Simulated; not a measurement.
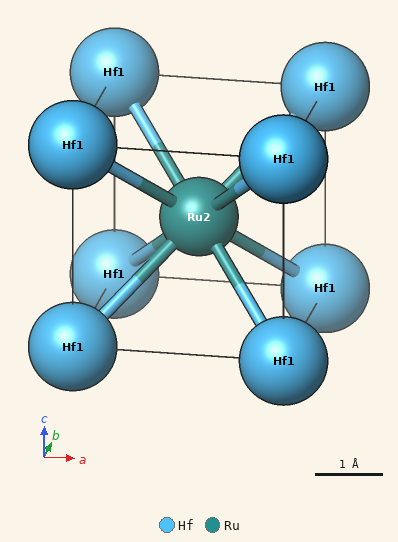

The structure as given in the input (ball-and-stick view of the cell of the calculation, seen at an oblique angle; atoms are numbered from 1 in the order of the input). Near neighbours in the crystal (not all of them lie inside the picture): Hf has 8 Ru at 2.80 Å; Ru has 8 Hf at 2.80 Å.

## Geometry relaxation of HfRu

System: HfRu (Pm-3m, 2 atoms in the cell).
Method: DFT, PBE, PAW with the program's default frozen-core files, scalar-relativistic, no spin polarisation.

The structure derives from an entry of the Crystallography Open Database. It belongs to a series of runs on one base structure; here: cell and atoms relaxed, PAW files. Figures and captions count atoms from 1; the log counts them from 0 in places.

## What the program printed
```
Engine: dft, x86_64-unknown-linux-gnu
Pseudopotentials: kind: paw
Pseudopotential: Hf, paw, valence charge 26, recommended cutoff 420 eV (normal), Hf.paw
Pseudopotential: Ru, paw, valence charge 16, recommended cutoff 420 eV (normal), Ru.paw
Functional definition: PBE
  parameter kappa = 0.804
  parameter beta = 0.06672455060314922
  exchange = pbe_x(kappa = kappa, mu = beta*pi^2/3)
  correlation = pbe_c(beta = beta)
Crystal: 2 atoms, lattice volume = 33.792 Å³
Basis set: ecut = 420 eV, 691 PW (Γ), exchange–correlation on 48×48×48 points (8 copies of the dense FFT grid, shifted against one another)
Bands: 26, of which v1, the nominal top of the filled ones, is band 21 counted from 1 (20 counted from 0)
Symmetry: 48 space group operations
Space group: Pm-3m (ITA 221), of the structure as read, at distance tolerance 3.2e-5 Å
k-points: 84 of 2197
Non-local potential: Hf, projectors of the file, l = 0: 3, l = 1: 2, l = 2: 2, l = 3: 3
Non-local potential: Ru, projectors of the file, l = 0: 3, l = 1: 2, l = 2: 2, l = 3: 1
PAW form: soft (Blöchl's): semilocal exchange-correlation on the pseudo side does not see the compensation charge
PAW one-centre angular grid: Hf, 590 points (default); XC on 64 Gauss nodes
PAW one-centre angular grid: Ru, 590 points (default); XC on 64 Gauss nodes
Initial density: superposition of atomic densities (neutral atoms: chi_scale 0, normalization atom), corrected by the library's trained network
Initial wavefunctions: pseudopotential atomic-orbital guess
Functional: x = pbe(κ = 0.804, μ = 0.2195149727645171), c = pbe(β = 0.06672455060314922)
SCF iter   1: F=—  HF=-21601.586147 eV  |F-HF|=—  |Δ(HF+E_count)|=         —  Δρ=6.16e-3  dr2=2.47e-2  ethr=1.77e-3  ⟨swp⟩=5.7  Hψ=8714  notcnv=0
preconditioner: auto → Kerker (q_TF=auto, 2.829 Å⁻¹)  [metal: Δε(μ)=0.061 eV  Ē_g=14.944 eV  σ=0.050 eV  W_gap=0.29  n_scr=18 (ndim 8)  ℏωp=36.1 eV  f_vac=0.000  D(μ)=0.49/eV (n_scr^D=0)]
SCF iter   2: F=—  HF=-21601.584131 eV  |F-HF|=—  |Δ(HF+E_count)|=   2.02e-3  Δρ=3.24e-3  dr2=7.60e-3  ethr=5.89e-5  ⟨swp⟩=1.6  Hψ=2953  notcnv=0  defer=1
SCF iter   3: F=—  HF=-21601.583092 eV  |F-HF|=—  |Δ(HF+E_count)|=   1.04e-3  Δρ=6.49e-4  dr2=2.60e-4  ethr=1.81e-5  ⟨swp⟩=1.3  Hψ=2196  notcnv=0  defer=4
SCF iter   4: F=—  HF=-21601.583057 eV  |F-HF|=—  |Δ(HF+E_count)|=   3.47e-5  Δρ=3.84e-4  dr2=2.62e-5  ethr=6.19e-7  ⟨swp⟩=2.0  Hψ=3840  notcnv=0  defer=4
SCF iter   5: F=—  HF=-21601.583004 eV  |F-HF|=—  |Δ(HF+E_count)|=   5.32e-5  Δρ=1.09e-4  dr2=1.96e-6  ethr=6.24e-8  ⟨swp⟩=2.4  Hψ=3767  notcnv=0  defer=4
SCF iter   6: F=—  HF=-21601.583003 eV  |F-HF|=—  |Δ(HF+E_count)|=   5.89e-7  Δρ=3.41e-5  dr2=2.22e-7  ethr=4.66e-9  ⟨swp⟩=2.0  Hψ=3846  notcnv=0  defer=4
SCF iter   7: F=-21601.583003 eV  HF=-21601.583003 eV  |F-HF|=1.82e-9  |Δ(HF+E_count)|=   3.05e-8  Δρ=8.09e-6  dr2=8.95e-9  ethr=2.38e-10  ⟨swp⟩=4.2  Hψ=7794  notcnv=0
SCF 1 converged in 7 iterations: F = -21601.583003 eV  dr2 = 8.95e-9
  greatest PAW one-centre occupation: 0.999 electrons in one spin orbital (limit 2), on the Hf atom at site 0 (counted from 0), in its partial waves of l = 0
relax step   1: F+E_penalty+E_count = -21601.58300323 eV  Δ(F+E_penalty+E_count) = +0.000e0 eV  max|allowed force component| = 3.261e-29 eV/Å  Δτ_max = 0.0000 Å  P = +2.736 GPa  Ω = 33.792 Å³  (7 SCF iters, dr2 threshold 1.00e-7 eV, accepted)
Crystal: 2 atoms, lattice volume = 35.337 Å³
Basis set: ecut = 420 eV, 739 PW (Γ), exchange–correlation on 48×48×48 points (8 copies of the dense FFT grid, shifted against one another)
Initial density: handed on by an earlier stage of this run
Initial wavefunctions: those handed on with the density
iter 1 solved again at ethr=3.41e-4 eV; its pass at ethr=3.10e-3 eV (dr2=1.43e-1 eV) is discarded
SCF iter   1: F=—  HF=-21601.583711 eV  |F-HF|=—  |Δ(HF+E_count)|=         —  Δρ=1.45e-2  dr2=1.43e-1  ethr=3.41e-4  ⟨swp⟩=1.0  Hψ=10869  notcnv=0
preconditioner: auto → Kerker (q_TF=auto, 2.808 Å⁻¹)  [metal: Δε(μ)=0.085 eV  Ē_g=14.760 eV  σ=0.050 eV  W_gap=0.38  n_scr=18 (ndim 8)  ℏωp=35.3 eV  f_vac=0.000  D(μ)=0.66/eV (n_scr^D=0)]
SCF iter   2: F=—  HF=-21601.571678 eV  |F-HF|=—  |Δ(HF+E_count)|=   1.20e-2  Δρ=7.35e-3  dr2=4.03e-2  ethr=3.40e-4  ⟨swp⟩=1.9  Hψ=2317  notcnv=0
SCF iter   3: F=—  HF=-21601.566615 eV  |F-HF|=—  |Δ(HF+E_count)|=   5.06e-3  Δρ=1.25e-3  dr2=1.02e-3  ethr=9.61e-5  ⟨swp⟩=1.8  Hψ=2394  notcnv=0
SCF iter   4: F=—  HF=-21601.566476 eV  |F-HF|=—  |Δ(HF+E_count)|=   1.40e-4  Δρ=4.70e-4  dr2=3.41e-5  ethr=2.42e-6  ⟨swp⟩=2.0  Hψ=3848  notcnv=0
SCF iter   5: F=—  HF=-21601.566443 eV  |F-HF|=—  |Δ(HF+E_count)|=   3.24e-5  Δρ=1.62e-4  dr2=6.47e-6  ethr=8.13e-8  ⟨swp⟩=3.1  Hψ=4282  notcnv=0
SCF iter   6: F=—  HF=-21601.566440 eV  |F-HF|=—  |Δ(HF+E_count)|=   3.52e-6  Δρ=6.92e-5  dr2=1.69e-6  ethr=1.54e-8  ⟨swp⟩=2.0  Hψ=3802  notcnv=0
SCF iter   7: F=-21601.566439 eV  HF=-21601.566439 eV  |F-HF|=1.75e-8  |Δ(HF+E_count)|=   3.00e-7  Δρ=1.87e-5  dr2=6.30e-8  ethr=4.76e-10  ⟨swp⟩=3.8  Hψ=9246  notcnv=0
SCF 2 converged in 7 iterations: F = -21601.566439 eV  dr2 = 6.30e-8
relax step   2: F+E_penalty+E_count = -21601.56643923 eV  Δ(F+E_penalty+E_count) = +1.656e-2 eV  max|allowed force component| = 4.700e-30 eV/Å  Δτ_max = 0.0000 Å  P = -5.693 GPa  Ω = 35.337 Å³  energy of the carried Pulay correction = -7.068e-4 eV  (7 SCF iters, dr2 threshold 2.00e-7 eV, rejected (line search))
Crystal: 2 atoms, lattice volume = 34.278 Å³
iter 1 solved again at ethr=1.50e-4 eV; its pass at ethr=3.10e-3 eV (dr2=6.31e-2 eV) is discarded
SCF iter   1: F=—  HF=-21601.593956 eV  |F-HF|=—  |Δ(HF+E_count)|=         —  Δρ=9.39e-3  dr2=5.75e-2  ethr=1.50e-4  ⟨swp⟩=1.0  Hψ=10584  notcnv=0
preconditioner: auto → Kerker (q_TF=auto, 2.822 Å⁻¹)  [metal: Δε(μ)=0.082 eV  Ē_g=14.907 eV  σ=0.050 eV  W_gap=0.39  n_scr=18 (ndim 8)  ℏωp=35.9 eV  f_vac=0.000  D(μ)=0.49/eV (n_scr^D=0)]
SCF iter   2: F=—  HF=-21601.588907 eV  |F-HF|=—  |Δ(HF+E_count)|=   5.05e-3  Δρ=4.81e-3  dr2=1.65e-2  ethr=1.37e-4  ⟨swp⟩=1.0  Hψ=2184  notcnv=0
SCF iter   3: F=—  HF=-21601.586768 eV  |F-HF|=—  |Δ(HF+E_count)|=   2.14e-3  Δρ=8.28e-4  dr2=4.08e-4  ethr=3.92e-5  ⟨swp⟩=1.1  Hψ=2194  notcnv=0
SCF iter   4: F=—  HF=-21601.586744 eV  |F-HF|=—  |Δ(HF+E_count)|=   2.41e-5  Δρ=4.31e-4  dr2=2.89e-5  ethr=9.73e-7  ⟨swp⟩=2.0  Hψ=3839  notcnv=0
SCF iter   5: F=—  HF=-21601.586671 eV  |F-HF|=—  |Δ(HF+E_count)|=   7.28e-5  Δρ=1.44e-4  dr2=4.23e-6  ethr=6.89e-8  ⟨swp⟩=3.0  Hψ=4396  notcnv=0
SCF iter   6: F=—  HF=-21601.586670 eV  |F-HF|=—  |Δ(HF+E_count)|=   1.45e-6  Δρ=3.20e-5  dr2=2.86e-7  ethr=1.01e-8  ⟨swp⟩=2.0  Hψ=3773  notcnv=0
SCF iter   7: F=—  HF=-21601.586670 eV  |F-HF|=—  |Δ(HF+E_count)|=   2.96e-8  Δρ=8.74e-6  dr2=1.62e-8  ethr=6.81e-10  ⟨swp⟩=2.0  Hψ=3738  notcnv=0
SCF iter   8: F=—  HF=-21601.586670 eV  |F-HF|=—  |Δ(HF+E_count)|=   4.41e-9  Δρ=1.84e-6  dr2=8.80e-10  ethr=3.87e-11  ⟨swp⟩=2.0  Hψ=3689  notcnv=0
SCF iter   9: F=—  HF=-21601.586670 eV  |F-HF|=—  |Δ(HF+E_count)|=  7.06e-10  Δρ=5.16e-7  dr2=1.17e-10  ethr=2.10e-12  ⟨swp⟩=2.4  Hψ=3824  notcnv=0
SCF iter  10: F=-21601.586670 eV  HF=-21601.586670 eV  |F-HF|=7.28e-12  |Δ(HF+E_count)|=  7.28e-12  Δρ=9.47e-8  dr2=3.03e-12  ethr=1.00e-12  ⟨swp⟩=5.2  Hψ=9631  notcnv=0
SCF 3 converged in 10 iterations: F = -21601.586670 eV  dr2 = 3.03e-12
relax step   3: F+E_penalty+E_count = -21601.58666979 eV  Δ(F+E_penalty+E_count) = -3.667e-3 eV  max|allowed force component| = 7.954e-30 eV/Å  Δτ_max = 0.0000 Å  P = -0.136 GPa  Ω = 34.278 Å³  energy of the carried Pulay correction = -2.260e-4 eV  (10 SCF iters, accepted)
Crystal: 2 atoms, lattice volume = 34.255 Å³
iter 1 solved again at ethr=7.00e-8 eV; its pass at ethr=3.10e-3 eV (dr2=2.94e-5 eV) is discarded
SCF iter   1: F=—  HF=-21601.586703 eV  |F-HF|=—  |Δ(HF+E_count)|=         —  Δρ=2.10e-4  dr2=2.89e-5  ethr=7.00e-8  ⟨swp⟩=2.0  Hψ=8504  notcnv=0
preconditioner: auto → Kerker (q_TF=auto, 2.823 Å⁻¹)  [metal: Δε(μ)=0.092 eV  Ē_g=14.879 eV  σ=0.050 eV  W_gap=0.43  n_scr=18 (ndim 8)  ℏωp=35.9 eV  f_vac=0.000  D(μ)=0.48/eV (n_scr^D=0)]
SCF iter   2: F=—  HF=-21601.586692 eV  |F-HF|=—  |Δ(HF+E_count)|=   1.13e-5  Δρ=1.08e-4  dr2=8.23e-6  ethr=6.87e-8  ⟨swp⟩=1.0  Hψ=2184  notcnv=0
SCF iter   3: F=—  HF=-21601.586691 eV  |F-HF|=—  |Δ(HF+E_count)|=   1.01e-6  Δρ=2.10e-5  dr2=2.60e-7  ethr=1.96e-8  ⟨swp⟩=1.1  Hψ=2194  notcnv=0
iter 4 did not close the SCF: its close was put off for the readings that it lacked (scf_convergence_deferred on its scf_iter line)
SCF iter   4: F=-21601.586691 eV  HF=-21601.586691 eV  |F-HF|=6.15e-8  |Δ(HF+E_count)|=   9.04e-8  Δρ=1.15e-5  dr2=4.33e-8  ethr=6.19e-10  ⟨swp⟩=2.0  Hψ=3654  notcnv=0
iter 5 did not close the SCF: its close was put off for the readings that it lacked (scf_convergence_deferred on its scf_iter line)
SCF iter   5: F=-21601.586691 eV  HF=-21601.586691 eV  |F-HF|=1.16e-9  |Δ(HF+E_count)|=   2.46e-8  Δρ=3.88e-6  dr2=3.86e-9  ethr=1.03e-10  ⟨swp⟩=2.1  Hψ=3339  notcnv=0
SCF iter   6: F=-21601.586691 eV  HF=-21601.586691 eV  |F-HF|=2.84e-10  |Δ(HF+E_count)|=  4.11e-10  Δρ=4.85e-7  dr2=6.73e-11  ethr=9.20e-12  ⟨swp⟩=2.1  Hψ=7302  notcnv=0
SCF 4 converged in 6 iterations: F = -21601.586691 eV  dr2 = 6.73e-11
relax step   4: F+E_penalty+E_count = -21601.58669064 eV  Δ(F+E_penalty+E_count) = -2.086e-5 eV  max|allowed force component| = 6.114e-30 eV/Å  Δτ_max = 0.0000 Å  P = -0.003 GPa  Ω = 34.255 Å³  energy of the carried Pulay correction = -2.152e-4 eV  (6 SCF iters, dr2 threshold 4.61e-8 eV, accepted)
Initial wavefunctions: pseudopotential atomic-orbital guess (no wavefunctions were taken with the density)
iter 1 solved again at ethr=5.06e-9 eV; its pass at ethr=3.10e-3 eV (dr2=2.12e-6 eV) is discarded
SCF iter   1: F=—  HF=-21601.586908 eV  |F-HF|=—  |Δ(HF+E_count)|=         —  Δρ=3.37e-5  dr2=4.86e-8  ethr=5.06e-9  ⟨swp⟩=3.7  Hψ=15284  notcnv=0
preconditioner: auto → Kerker (q_TF=auto, 2.823 Å⁻¹)  [metal: Δε(μ)=0.092 eV  Ē_g=14.878 eV  σ=0.050 eV  W_gap=0.43  n_scr=18 (ndim 8)  ℏωp=35.9 eV  f_vac=0.000  D(μ)=0.48/eV (n_scr^D=0)]
SCF iter   2: F=—  HF=-21601.586899 eV  |F-HF|=—  |Δ(HF+E_count)|=   8.75e-6  Δρ=1.94e-5  dr2=3.41e-8  ethr=1.16e-10  ⟨swp⟩=2.3  Hψ=4050  notcnv=0
SCF iter   3: F=—  HF=-21601.586899 eV  |F-HF|=—  |Δ(HF+E_count)|=   2.91e-8  Δρ=1.13e-5  dr2=9.06e-9  ethr=8.11e-11  ⟨swp⟩=2.0  Hψ=2901  notcnv=0
SCF iter   4: F=—  HF=-21601.586899 eV  |F-HF|=—  |Δ(HF+E_count)|=   1.77e-8  Δρ=2.13e-6  dr2=4.88e-10  ethr=2.16e-11  ⟨swp⟩=2.4  Hψ=3732  notcnv=0
SCF iter   5: F=—  HF=-21601.586899 eV  |F-HF|=—  |Δ(HF+E_count)|=  4.98e-10  Δρ=3.05e-7  dr2=1.21e-11  ethr=1.16e-12  ⟨swp⟩=2.0  Hψ=3792  notcnv=0
SCF iter   6: F=-21601.586899 eV  HF=-21601.586899 eV  |F-HF|=0.00e0  |Δ(HF+E_count)|=  3.64e-12  Δρ=4.13e-8  dr2=1.13e-13  ethr=1.00e-12  ⟨swp⟩=5.5  Hψ=9754  notcnv=0
SCF 5 converged in 6 iterations: F = -21601.586899 eV  dr2 = 1.13e-13
relax step   5: F+E_penalty+E_count = -21601.58689900 eV  Δ(F+E_penalty+E_count) = -2.084e-4 eV  max|allowed force component| = 5.522e-30 eV/Å  Δτ_max = 0.0000 Å  P = -0.007 GPa  Ω = 34.255 Å³  stress off target by 6.95e-3 GPa  SCF on the basis re-selected at this cell (its energy is not comparable with the rows above)  (6 SCF iters)
```

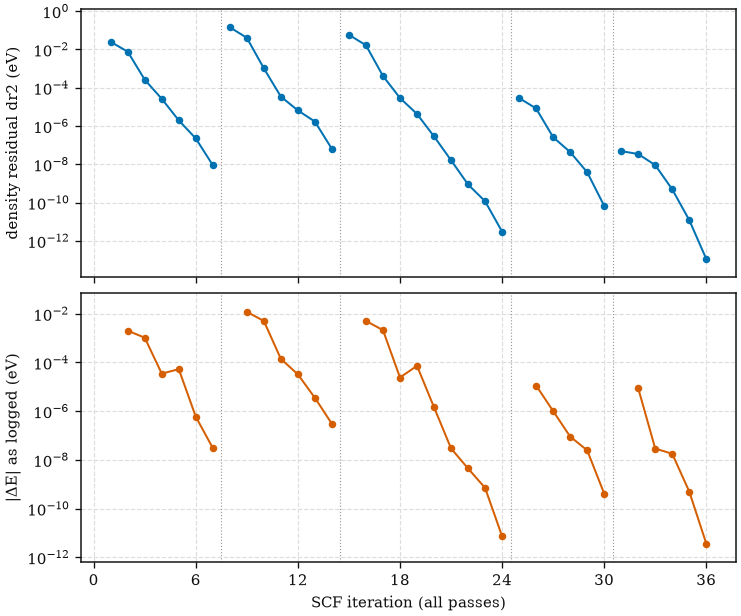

Convergence of the self-consistent field: density residual dr2 and size of the energy change against the SCF iteration. The dotted lines part the SCF passes of the relaxation: geometry steps, rejected trials and re-solves on a re-selected basis. The 5 passes take 6 to 10 iterations each, 36 in all.

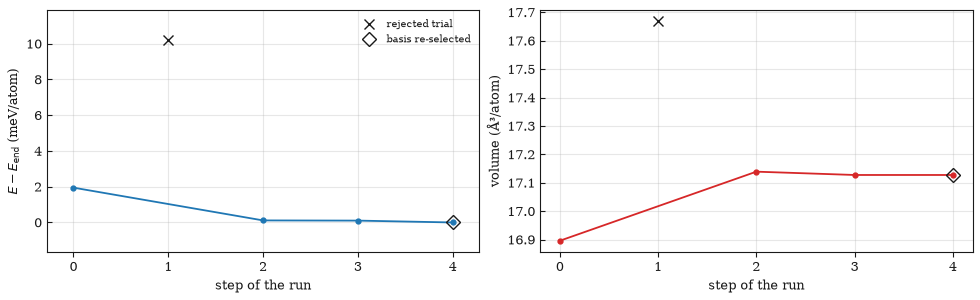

Progress of the relaxation, step by step (the first geometry is step 0 here and step 1 in the log). The energy falls by 1.8 meV per atom in 3 geometry steps. All forces vanish by symmetry, so only the cell relaxes. The pressure goes from 2.74 to −0.01 GPa. The line search rejected the trial step at point 1 (counted from 0) and went back. The atoms keep their places relative to the cell (all moves are under 0.005 Å). The volume changes by +1.4 %, with a = b = c 3.233 → 3.248 Å (+0.5 %). Among the contacts that change: Hf1–Ru2 2.800 → 2.813 Å. The space group stays Pm-3m (No. 221). A last SCF at the same geometry on a re-selected plane-wave basis shifts the energy by −0.1 meV per atom. (Atoms are counted from 1 in the order of the input.)

```
basis re-selected at this cell: Δ(F+E_penalty+E_count) = -2.084e-4 eV, ΔP = -0.004 GPa vs the last step (what re-selecting the basis moved, of the pressure what is left beyond the Pulay correction that the steps carried, after the strain that the cell walked since its last selection, with what the two solves' SCF thresholds leave and, on support functions, any second-order correction that the steps lacked; it is no measure of the basis error at this ecutwfc). This SCF's stress stands 6.95e-3 GPa from its target on what of the cell is left free (relax.cell.stress_tol is 5.00e-2 GPa) and its largest allowed force component is 5.52e-30 eV/Å (relax.f_tol is 5.00e-3 eV/Å): within both
SCF converged after 6 iterations
Free energy (F): -21601.586899 eV
Harris-Foulkes:  -21601.586899 eV  (|F-HF|=0.00e0)
Internal energy: -21601.582944 eV  (E = F + TS)
E sigma→0 (E₀):  -21601.584922 eV
Entropy (-TS):   -0.003955 eV (-1.977 meV/atom)
Fermi energy:    22.446464 eV
--- Per-component energies (eV) ---
  E_band       = 31.595995
  E_kinetic    = 940.123278
  E_local      = -6137.944063  (includes V_loc(G=0)·N_el)
  E_nonlocal   = -899.930828
  E_hartree    = 2719.034160
  E_xc         = -491.638888
  E_vxc        = -506.643905  (∫ρ·V_xc dr)
  E_paw        = -10389.796633  (= ΣΔE_a)
  E_vpaw       = 1197.923362  (= ΣTr[D̂ρ^β])
  E_aug_tail   = -0.000174  (compensation charges beyond the density's cutoff)
  E_ewald      = -7341.429796
  E_smearing   = -0.003955  (= −TS)
  E_closure    = 0.000000  (closes the sum)
  Σ components = -21601.586899   (vs F -21601.586899, Δ=0.00e0)
--- Forces (eV/Å), atoms counted from 1 ---
  atom   1  Hf    -0.00000000    -0.00000000    -0.00000000
  atom   2  Ru    -0.00000000     0.00000000    -0.00000000
  max |Σ_I F_I| component: 1.28e-29 eV/Å
--- Stress (GPa, compression-positive) ---
       -0.006950      -0.000000       0.000000
       -0.000000      -0.006950      -0.000000
        0.000000      -0.000000      -0.006950
  P = ⅓ Tr σ = -0.0070 GPa (-0.070 kbar)
--- Relaxed structure (4 steps of the walk, 3 accepted, 1 SCFs on fresh bases) ---
  F+E_penalty+E_count = -21601.58689900 eV   max|allowed force component| = 5.522e-30 eV/Å   (the final SCF, on the basis selected at the relaxed cell)
  cell:  # Å, volume = 34.2552 Å³
    - [3.2476958700871177, 5.135813185032629e-34, 6.419766481290787e-35]
    - [7.703719777548943e-34, 3.2476958700871177, 0.0]
    - [-6.419766481290786e-35, 0.0, 3.2476958700871177]
  atoms:
    - { symbol: Hf, position: [-2.913558792335577e-47, -3.386218451140623e-48, -1.1287394837135409e-48] }
    - { symbol: Ru, position: [0.5, 0.5, 0.5] }
```

## Trajectory as extended XYZ (Å, eV, eV/Å), 5 frames, from step=1 to step=5
```
2
Lattice="3.2330 0.0000 0.0000 0.0000 3.2330 0.0000 0.0000 0.0000 3.2330" Properties=species:S:1:pos:R:3:forces:R:3 step=1 energy=-21601.58300 pressure_GPa=2.74
Hf    0.0000    0.0000    0.0000    0.0000   0.0000   0.0000
Ru    1.6165    1.6165    1.6165    0.0000   0.0000   0.0000
2
Lattice="3.2815 0.0000 0.0000 0.0000 3.2815 0.0000 0.0000 0.0000 3.2815" Properties=species:S:1:pos:R:3:forces:R:3 step=2 energy=-21601.56644 pressure_GPa=-5.69 accepted=F
Hf    0.0000    0.0000    0.0000    0.0000   0.0000   0.0000
Ru    1.6408    1.6408    1.6408    0.0000   0.0000   0.0000
2
Lattice="3.2484 0.0000 0.0000 0.0000 3.2484 0.0000 0.0000 0.0000 3.2484" Properties=species:S:1:pos:R:3:forces:R:3 step=3 energy=-21601.58667 pressure_GPa=-0.14
Hf    0.0000    0.0000    0.0000    0.0000   0.0000   0.0000
Ru    1.6242    1.6242    1.6242    0.0000   0.0000   0.0000
2
Lattice="3.2477 0.0000 0.0000 0.0000 3.2477 0.0000 0.0000 0.0000 3.2477" Properties=species:S:1:pos:R:3:forces:R:3 step=4 energy=-21601.58669 pressure_GPa=-0.00
Hf    0.0000    0.0000    0.0000    0.0000   0.0000   0.0000
Ru    1.6238    1.6238    1.6238    0.0000   0.0000   0.0000
2
Lattice="3.2477 0.0000 0.0000 0.0000 3.2477 0.0000 0.0000 0.0000 3.2477" Properties=species:S:1:pos:R:3:forces:R:3 step=5 energy=-21601.58690 pressure_GPa=-0.01
Hf    0.0000    0.0000    0.0000    0.0000   0.0000   0.0000
Ru    1.6238    1.6238    1.6238    0.0000   0.0000   0.0000
```

This output came from the following input.

## Input
```yaml
crystal:
  lattice:
    - [3.233, 0.0, 0.0]
    - [0.0, 3.233, 0.0]
    - [0.0, 0.0, 3.233]
  atoms:
    - { symbol: Hf, position: [0.0, 0.0, 0.0] }
    - { symbol: Ru, position: [0.5, 0.5, 0.5] }
kpoints:
  mp_grid: { grid: [13, 13, 13] }
scf:
  occupations: { method: fermi_dirac, width: 0.05 }
hamiltonian:
  xc: pbe
  pseudopotentials: { kind: paw }
output:
  forces: true
  stress: true
relax:
  f_tol: 0.005
  max_steps: 50
  cell: {}
```

Command:
```bash
dft run input.yaml --threads 2 --pin off --max-ram 5120MiB --backend cpu --events-out ev --progress --plain --runs-dir out
```

## Summary

```tsv
quantity	value
outcome	converged
space group (tolerance 0.01 Å)	Pm-3m (221)
electrons treated	42
free energy	−21601.5869 eV
Fermi energy	22.446 eV
pressure	−0.01 GPa
final volume	34.26 Å³
largest force (length of the vector) at the end	under 0.001 eV/Å
final cell	a = 3.248 Å, b = 3.248 Å, c = 3.248 Å, α = 90.00°, β = 90.00°, γ = 90.00°
hardware	2 threads of Intel Xeon (Granite Rapids), 32 GiB of memory available, shared host
wall time	5.1 s (CPU time 9.7 s)
peak memory	0.46 GiB
```

Spin–orbit coupling is left out, which matters for Hf.
